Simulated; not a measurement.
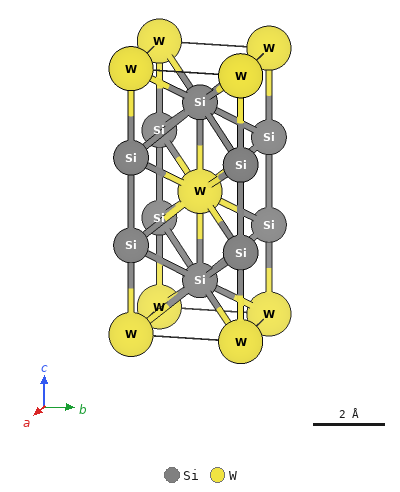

Fig. 1: The structure as given in the input (ball-and-stick view of the cell 2 times as large as that of the calculation, set on its symmetry axes, seen slightly off an axis). An atom can appear more than once, as a periodic image. Near neighbours in the periodic cell (some may lie outside the picture): Si has 5 Si at 2.57 to 2.63 Å and 5 W at 2.61 Å; W has 10 Si at 2.61 Å.

## Geometry relaxation of WSi₂

System: WSi₂ (I4/mmm, 3 atoms in the cell).
Method: DFT, LDA, PAW with the program's default frozen-core files, scalar-relativistic, no spin polarisation.

The structure derives from a Materials Project entry. It belongs to a series of runs on one base structure; here: shape and atoms relaxed at 1 of the volume.

### The input
```yaml
crystal:
  lattice:
    - [-1.6073666674, 1.6073666674, 3.9010319216]
    - [1.6073666674, -1.6073666674, 3.9010319216]
    - [1.6073666674, 1.6073666674, -3.9010319216]
  atoms:
    - { symbol: Si, position: [0.33498984, 0.33498984, 0.0] }
    - { symbol: Si, position: [0.66501016, 0.66501016, 0.0] }
    - { symbol: W, position: [0.0, 0.0, 0.0] }
kpoints:
  mp_grid: { grid: [16, 16, 16] }
scf:
  occupations: { method: fermi_dirac, width: 0.05 }
hamiltonian:
  xc: lda
  pseudopotentials: { kind: paw }
output:
  forces: true
  stress: true
relax:
  f_tol: 0.01
  max_steps: 30
  cell: { stress_tol: 0.05, fix: [volume] }
```

Launch command:
```bash
dft run input.yaml --threads 1 --pin off --max-ram 3072MiB --backend cpu --events-out ev --progress --plain --runs-dir out
```

### What the program printed
```
Engine: dft, aarch64-unknown-linux-gnu
Pseudopotentials: kind: paw
Pseudopotential: Si, paw, valence charge 4, recommended cutoff 420 eV (normal), Si.paw
Pseudopotential: W, paw, valence charge 14, recommended cutoff 420 eV (normal), W.paw
Functional definition: SPW92
  exchange = slater_x
  correlation = pw_c
Crystal: 3 atoms, lattice volume = 40.315 Å³
Basis set: ecut = 420 eV, 785 PW (Γ)
Bands: 15, of which v1, the nominal top of the filled ones, is band 11 counted from 1 (10 counted from 0)
Symmetry: 16 space group operations
Space group: I4/mmm (ITA 139), of the structure as read, at distance tolerance 3.4e-5 Å
k-points: 349 of 4096
Non-local potential: Si, projectors of the file, l = 0: 2, l = 1: 2, l = 2: 2
Non-local potential: W, projectors of the file, l = 0: 3, l = 1: 2, l = 2: 2, l = 3: 1
PAW form: soft (Blöchl's): semilocal exchange-correlation on the pseudo side does not see the compensation charge
PAW frozen core: Si, regenerated for the run's functional, and the local potential with it (the file was generated under x = pbe(κ = 0.804, μ = 0.2195149727645171), c = pbe(β = 0.06672455060314922))
PAW frozen core: W, regenerated for the run's functional, and the local potential with it (the file was generated under x = pbe(κ = 0.804, μ = 0.2195149727645171), c = pbe(β = 0.06672455060314922))
PAW one-centre angular grid: Si, 110 points (default); XC on 64 Gauss nodes
PAW one-centre angular grid: W, 590 points (default); XC on 64 Gauss nodes
Initial density: superposition of atomic densities (neutral atoms: chi_scale 0, normalization atom), corrected by the library's trained network
Initial wavefunctions: pseudopotential atomic-orbital guess
Functional: x = slater, c = lda
SCF iter   1: F=—  HF=-11348.451976 eV  |F-HF|=—  |Δ(HF+E_count)|=         —  Δρ=6.67e-3  dr2=1.78e-2  ethr=1.77e-3  ⟨swp⟩=5.4  Hψ=30697  notcnv=0
preconditioner: auto → Kerker (q_TF=auto, 2.466 Å⁻¹)  [metal: Δε(μ)=0.018 eV  Ē_g=8.074 eV  σ=0.050 eV  W_gap=0.09  n_scr=10 (ndim 8)  ℏωp=21.9 eV  f_vac=0.000  D(μ)=0.26/eV (n_scr^D=0)]
SCF iter   2: F=—  HF=-11348.448500 eV  |F-HF|=—  |Δ(HF+E_count)|=   3.48e-3  Δρ=3.38e-3  dr2=2.67e-3  ethr=8.07e-5  ⟨swp⟩=1.3  Hψ=8176  notcnv=0
SCF iter   3: F=—  HF=-11348.447991 eV  |F-HF|=—  |Δ(HF+E_count)|=   5.09e-4  Δρ=1.02e-3  dr2=2.41e-4  ethr=1.21e-5  ⟨swp⟩=2.2  Hψ=6749  notcnv=0
SCF iter   4: F=—  HF=-11348.447929 eV  |F-HF|=—  |Δ(HF+E_count)|=   6.20e-5  Δρ=9.09e-5  dr2=2.54e-6  ethr=1.10e-6  ⟨swp⟩=2.2  Hψ=7713  notcnv=0
SCF iter   5: F=—  HF=-11348.447928 eV  |F-HF|=—  |Δ(HF+E_count)|=   1.19e-6  Δρ=1.14e-5  dr2=3.18e-8  ethr=1.16e-8  ⟨swp⟩=2.5  Hψ=7321  notcnv=0
SCF iter   6: F=-11348.447928 eV  HF=-11348.447928 eV  |F-HF|=4.77e-10  |Δ(HF+E_count)|=   1.48e-9  Δρ=1.99e-6  dr2=1.45e-9  ethr=1.45e-10  ⟨swp⟩=2.2  Hψ=18005  notcnv=0
SCF 1 converged in 6 iterations: F = -11348.447928 eV  dr2 = 1.45e-9
  greatest PAW one-centre occupation: 1.000 electrons in one spin orbital (limit 2), on the W atom at site 2 (counted from 0), in its partial waves of l = 0
relax step   1: F+E_penalty+E_count = -11348.44792781 eV  Δ(F+E_penalty+E_count) = +0.000e0 eV  max|allowed force component| = 3.986e-3 eV/Å  Δτ_max = 0.0000 Å  P = -4.979 GPa  Ω = 40.315 Å³  fix = [volume]  reactions: volume -4.979 GPa  (6 SCF iters, dr2 threshold 1.00e-7 eV, accepted)
Basis set: ecut = 420 eV, 793 PW (Γ)
Initial density: handed on by an earlier stage of this run
Initial wavefunctions: those handed on with the density
iter 1 solved again at ethr=5.33e-7 eV; its pass at ethr=3.10e-3 eV (dr2=1.17e-4 eV) is discarded
SCF iter   1: F=—  HF=-11348.448418 eV  |F-HF|=—  |Δ(HF+E_count)|=         —  Δρ=6.41e-4  dr2=2.17e-4  ethr=5.33e-7  ⟨swp⟩=2.2  Hψ=32031  notcnv=0
eigensolver tolerance schedule calibrated: the retry pair's looser diagonalisation under-reported the residual by θ = 0.46 (0.12/decade); ethr = c·dr2/N_el runs at the constant in force after the calibration composes with the one it found (an armed cap, an earlier calibration), c = 6.7e-2
preconditioner: auto → Kerker (q_TF=auto, 2.466 Å⁻¹)  [metal: Δε(μ)=0.019 eV  Ē_g=8.089 eV  σ=0.050 eV  W_gap=0.10  n_scr=10 (ndim 8)  ℏωp=21.9 eV  f_vac=0.000  D(μ)=0.25/eV (n_scr^D=0)]
SCF iter   2: F=—  HF=-11348.448363 eV  |F-HF|=—  |Δ(HF+E_count)|=   5.59e-5  Δρ=3.65e-4  dr2=7.52e-5  ethr=5.33e-7  ⟨swp⟩=2.0  Hψ=7326  notcnv=0
SCF iter   3: F=—  HF=-11348.448332 eV  |F-HF|=—  |Δ(HF+E_count)|=   3.03e-5  Δρ=3.96e-5  dr2=9.32e-7  ethr=2.29e-7  ⟨swp⟩=2.2  Hψ=7719  notcnv=0
SCF iter   4: F=-11348.448332 eV  HF=-11348.448332 eV  |F-HF|=2.32e-8  |Δ(HF+E_count)|=   2.33e-7  Δρ=1.31e-5  dr2=4.94e-8  ethr=9.15e-10  ⟨swp⟩=4.9  Hψ=17579  notcnv=0
SCF 2 converged in 4 iterations: F = -11348.448332 eV  dr2 = 4.94e-8
relax step   2: F+E_penalty+E_count = -11348.44833203 eV  Δ(F+E_penalty+E_count) = -4.042e-4 eV  max|allowed force component| = 1.293e-3 eV/Å  Δτ_max = 0.0004 Å  P = -5.081 GPa  Ω = 40.315 Å³  energy of the carried Pulay correction = +2.290e-6 eV  fix = [volume]  reactions: volume -5.081 GPa  (4 SCF iters, dr2 threshold 3.00e-7 eV, accepted)
iter 1 solved again at ethr=4.37e-8 eV; its pass at ethr=3.10e-3 eV (dr2=9.61e-6 eV) is discarded
SCF iter   1: F=—  HF=-11348.448433 eV  |F-HF|=—  |Δ(HF+E_count)|=         —  Δρ=1.95e-4  dr2=1.84e-5  ethr=4.37e-8  ⟨swp⟩=2.3  Hψ=31456  notcnv=0
preconditioner: auto → Kerker (q_TF=auto, 2.466 Å⁻¹)  [metal: Δε(μ)=0.019 eV  Ē_g=8.090 eV  σ=0.050 eV  W_gap=0.10  n_scr=10 (ndim 8)  ℏωp=21.9 eV  f_vac=0.000  D(μ)=0.25/eV (n_scr^D=0)]
SCF iter   2: F=—  HF=-11348.448429 eV  |F-HF|=—  |Δ(HF+E_count)|=   4.83e-6  Δρ=1.09e-4  dr2=6.25e-6  ethr=4.37e-8  ⟨swp⟩=2.0  Hψ=8104  notcnv=0
SCF iter   3: F=-11348.448426 eV  HF=-11348.448426 eV  |F-HF|=5.40e-8  |Δ(HF+E_count)|=   2.53e-6  Δρ=1.16e-5  dr2=7.65e-8  ethr=1.36e-9  ⟨swp⟩=3.2  Hψ=21885  notcnv=0
SCF 3 converged in 3 iterations: F = -11348.448426 eV  dr2 = 7.65e-8
relax step   3: F+E_penalty+E_count = -11348.44842594 eV  Δ(F+E_penalty+E_count) = -9.390e-5 eV  max|allowed force component| = 7.462e-4 eV/Å  Δτ_max = 0.0001 Å  P = -5.051 GPa  Ω = 40.315 Å³  energy of the carried Pulay correction = +1.598e-6 eV  fix = [volume]  reactions: volume -5.051 GPa  (3 SCF iters, dr2 threshold 3.00e-7 eV, accepted)
Initial wavefunctions: pseudopotential atomic-orbital guess (no wavefunctions were taken with the density)
iter 1 solved again at ethr=1.41e-8 eV; its pass at ethr=3.10e-3 eV (dr2=3.11e-6 eV) is discarded
SCF iter   1: F=—  HF=-11348.448427 eV  |F-HF|=—  |Δ(HF+E_count)|=         —  Δρ=3.30e-5  dr2=8.36e-8  ethr=1.41e-8  ⟨swp⟩=3.1  Hψ=45849  notcnv=0
preconditioner: auto → Kerker (q_TF=auto, 2.466 Å⁻¹)  [metal: Δε(μ)=0.020 eV  Ē_g=8.090 eV  σ=0.050 eV  W_gap=0.10  n_scr=10 (ndim 8)  ℏωp=21.9 eV  f_vac=0.000  D(μ)=0.25/eV (n_scr^D=0)]
SCF iter   2: F=—  HF=-11348.448427 eV  |F-HF|=—  |Δ(HF+E_count)|=   2.64e-9  Δρ=1.72e-5  dr2=2.83e-8  ethr=3.80e-10  ⟨swp⟩=1.4  Hψ=5762  notcnv=0
SCF iter   3: F=—  HF=-11348.448427 eV  |F-HF|=—  |Δ(HF+E_count)|=   3.61e-8  Δρ=1.31e-6  dr2=1.03e-9  ethr=1.29e-10  ⟨swp⟩=2.6  Hψ=7479  notcnv=0
SCF iter   4: F=-11348.448427 eV  HF=-11348.448427 eV  |F-HF|=1.16e-10  |Δ(HF+E_count)|=  3.69e-10  Δρ=8.58e-7  dr2=2.62e-11  ethr=1.00e-12  ⟨swp⟩=5.2  Hψ=26357  notcnv=0
SCF 4 converged in 4 iterations: F = -11348.448427 eV  dr2 = 2.62e-11
relax step   4: F+E_penalty+E_count = -11348.44842691 eV  Δ(F+E_penalty+E_count) = -9.764e-7 eV  max|allowed force component| = 8.696e-4 eV/Å  Δτ_max = 0.0000 Å  P = -5.051 GPa  Ω = 40.315 Å³  fix = [volume]  reactions: volume -5.051 GPa  stress off target by 3.33e-3 GPa on what of the cell is left free  SCF on the basis re-selected at this cell (its energy is not comparable with the rows above)  (4 SCF iters)
```

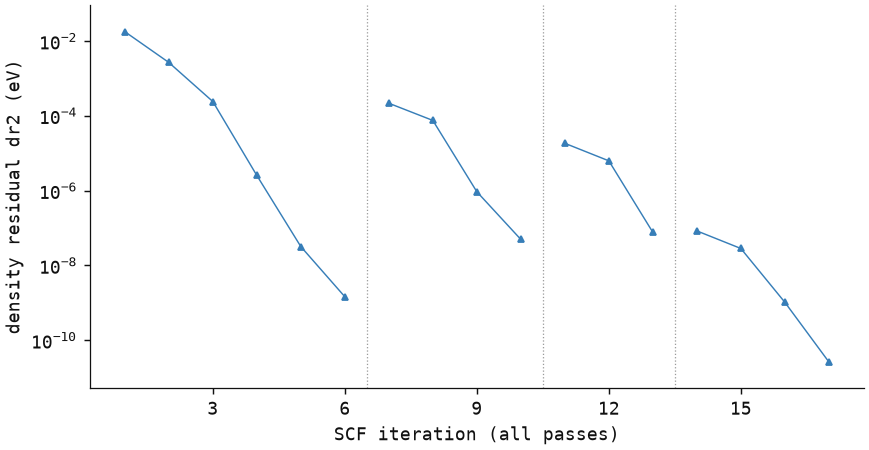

Fig. 2: Convergence of the self-consistent field: density residual dr2 against the SCF iteration. The dotted lines part the SCF passes of the relaxation: geometry steps, rejected trials and re-solves on a re-selected basis. The passes take 6, 4, 3 and 4 iterations.

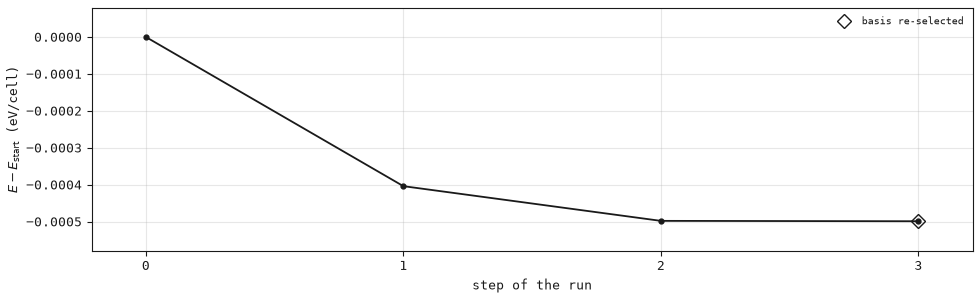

Fig. 3: Progress of the relaxation, step by step (the first geometry is step 0 here and step 1 in the log). No atom moves by more than 0.005 Å relative to the cell. Among the contacts that change: Si1–W3 2.614 → 2.621 Å, Si1–Si2 2.575 → 2.581 Å. The space group stays I4/mmm (No. 139). The energy falls by 0.5 meV per cell of the calculation in 2 geometry steps. The largest force component goes from 0.004 to 0.00087 eV/Å. The pressure goes from −4.98 to −5.05 GPa. A last SCF at the same geometry on a re-selected plane-wave basis shifts the energy by next to nothing (0.0 meV per cell of the calculation). (Atoms are counted from 1 in the order of the input.)

```
basis re-selected at this cell: Δ(F+E_penalty+E_count) = -9.764e-7 eV, ΔP = -0.000 GPa vs the last step (what re-selecting the basis moved, of the pressure what is left beyond the Pulay correction that the steps carried, after the strain that the cell walked since its last selection, with what the two solves' SCF thresholds leave and, on support functions, any second-order correction that the steps lacked; it is no measure of the basis error at this ecutwfc). This SCF's stress stands 3.33e-3 GPa from its target on what of the cell is left free (relax.cell.stress_tol is 5.00e-2 GPa) and its largest allowed force component is 8.70e-4 eV/Å (relax.f_tol is 1.00e-2 eV/Å): within both
SCF converged after 4 iterations
Free energy (F): -11348.448427 eV
Harris-Foulkes:  -11348.448427 eV  (|F-HF|=1.16e-10)
Internal energy: -11348.446349 eV  (E = F + TS)
E sigma→0 (E₀):  -11348.447388 eV
Entropy (-TS):   -0.002078 eV (-0.693 meV/atom)
Fermi energy:    16.498032 eV
--- Per-component energies (eV) ---
  E_band       = -84.765408
  E_kinetic    = 542.608382
  E_local      = -954.901659  (includes V_loc(G=0)·N_el)
  E_nonlocal   = 58.701181
  E_hartree    = 372.694329
  E_xc         = -379.746952
  E_vxc        = -339.888476  (∫ρ·V_xc dr)
  E_paw        = -9282.271495  (= ΣΔE_a)
  E_vpaw       = -136.673403  (= ΣTr[D̂ρ^β])
  E_aug_tail   = -0.000063  (compensation charges beyond the density's cutoff)
  E_ewald      = -1705.981886
  E_core_change = 0.451814  (= ΣΔE_core)
  E_smearing   = -0.002078  (= −TS)
  E_closure    = 0.000000  (closes the sum)
  Σ components = -11348.448427   (vs F -11348.448427, Δ=0.00e0)
--- Forces (eV/Å), atoms counted from 1 ---
  atom   1  Si     0.00000000     0.00000000     0.00086960
  atom   2  Si    -0.00000000    -0.00000000    -0.00086960
  atom   3  W     -0.00000000     0.00000000    -0.00000000
  max |Σ_I F_I| component: 3.25e-19 eV/Å
--- Stress (GPa, compression-positive) ---
       -5.049540       0.000000      -0.000000
        0.000000      -5.049540       0.000000
        0.000000       0.000000      -5.054543
  P = ⅓ Tr σ = -5.0512 GPa (-50.512 kbar)
--- Relaxed structure (3 steps of the walk, 3 accepted, 1 SCFs on fresh bases) ---
  F+E_penalty+E_count = -11348.44842691 eV   max|allowed force component| = 8.696e-4 eV/Å   (the final SCF, on the basis selected at the relaxed cell)
  cell:  # Å, volume = 40.3153 Å³
    - [-1.6053345465875157, 1.6053345465875157, 3.9109144543397862]
    - [1.6053345465875157, -1.6053345465875157, 3.9109144543397862]
    - [1.6053345465875157, 1.6053345465875157, -3.9109144543397862]
  atoms:
    - { symbol: Si, position: [0.3350310621265475, 0.3350310621265475, 4.684821474177826e-38] }
    - { symbol: Si, position: [0.6649689378734527, 0.6649689378734527, 2.7765799411542595e-36] }
    - { symbol: W, position: [1.447536556612588e-21, 1.4475365566125968e-21, -2.2427050502127913e-37] }
```

### Trajectory as extended XYZ (Å, eV, eV/Å), 4 frames, from step=1 to step=4
```
3
Lattice="-1.6074 1.6074 3.9010 1.6074 -1.6074 3.9010 1.6074 1.6074 -3.9010" Properties=species:S:1:pos:R:3:forces:R:3 step=1 energy=-11348.44793 pressure_GPa=-4.98
Si    0.0000    0.0000    2.6136    0.0000   0.0000   0.0040
Si    0.0000    0.0000    5.1885    0.0000   0.0000  -0.0040
W     0.0000    0.0000    0.0000    0.0000   0.0000   0.0000
3
Lattice="-1.6045 1.6045 3.9152 1.6045 -1.6045 3.9152 1.6045 1.6045 -3.9152" Properties=species:S:1:pos:R:3:forces:R:3 step=2 energy=-11348.44833 pressure_GPa=-5.08
Si    0.0000    0.0000    2.6235    0.0000   0.0000   0.0013
Si    0.0000    0.0000    5.2069    0.0000   0.0000  -0.0013
W     0.0000    0.0000    0.0000    0.0000   0.0000   0.0000
3
Lattice="-1.6053 1.6053 3.9109 1.6053 -1.6053 3.9109 1.6053 1.6053 -3.9109" Properties=species:S:1:pos:R:3:forces:R:3 step=3 energy=-11348.44843 pressure_GPa=-5.05
Si    0.0000    0.0000    2.6206    0.0000   0.0000   0.0007
Si    0.0000    0.0000    5.2013    0.0000   0.0000  -0.0007
W     0.0000    0.0000    0.0000    0.0000   0.0000   0.0000
3
Lattice="-1.6053 1.6053 3.9109 1.6053 -1.6053 3.9109 1.6053 1.6053 -3.9109" Properties=species:S:1:pos:R:3:forces:R:3 step=4 energy=-11348.44843 pressure_GPa=-5.05
Si    0.0000    0.0000    2.6206    0.0000   0.0000   0.0009
Si    0.0000    0.0000    5.2013    0.0000   0.0000  -0.0009
W     0.0000    0.0000    0.0000    0.0000   0.0000   0.0000
```

### Results in brief

```json
{"quantity": "outcome", "value": "converged"}
{"quantity": "space group (tolerance 0.01 Å)", "value": "I4/mmm (139)"}
{"quantity": "electrons treated", "value": "22"}
{"quantity": "free energy", "value": "−11348.4484 eV"}
{"quantity": "Fermi energy", "value": "16.498 eV"}
{"quantity": "pressure", "value": "−5.05 GPa"}
{"quantity": "final volume", "value": "40.32 Å³"}
{"quantity": "largest force (length of the vector) at the end", "value": "0.001 eV/Å"}
{"quantity": "final cell", "value": "a = 4.522 Å, b = 4.522 Å, c = 4.522 Å, α = 138.41°, β = 138.41°, γ = 60.27°"}
{"quantity": "hardware", "value": "1 thread of Arm Neoverse V2, 24 GiB of memory available, shared host"}
{"quantity": "wall time", "value": "34 s"}
{"quantity": "peak memory", "value": "0.48 GiB"}
```

Spin–orbit coupling is left out, which matters for W. The cell is under a tension of 5.1 GPa at this level, so it is not at its equilibrium volume.
